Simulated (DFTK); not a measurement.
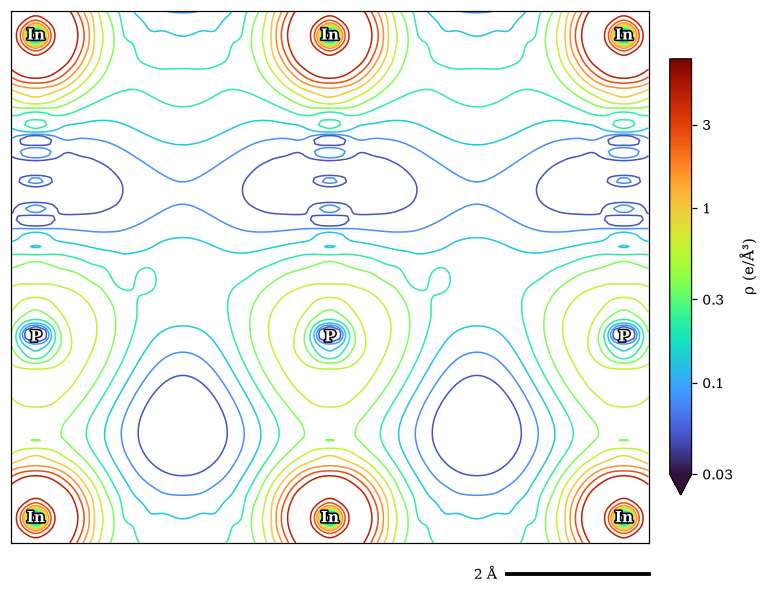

*InP. Valence pseudo-density on the (100) plane of the conventional cell.*

Space group P6₃mc; a structure from a database of computed crystals, not necessarily the ambient phase.

Level of theory: Kohn-Sham DFT of a periodic cell, PBEsol, dojo.nc.sr.PBEsol.v0_4_1.standard.upf (DFTK).

The density is the valence pseudo-density of a pseudopotential calculation; it isn't the true density close to the nuclei.

Read the bonding off the picture.

The plane passes through In and P nuclei. In–P (2.56 Å): ρ at the midpoint is about 0.54 e/Å³, with its minimum of 0.36 e/Å³ about 1.1 Å from In. The density dies away to nearly zero in the voids.

Cost: the PBEsol single point behind this (4 atoms in its input) took 4.8 min (wall time) on one thread of Intel Xeon 6975P-C (Granite Rapids). The host was shared with other jobs, which can slow a run.
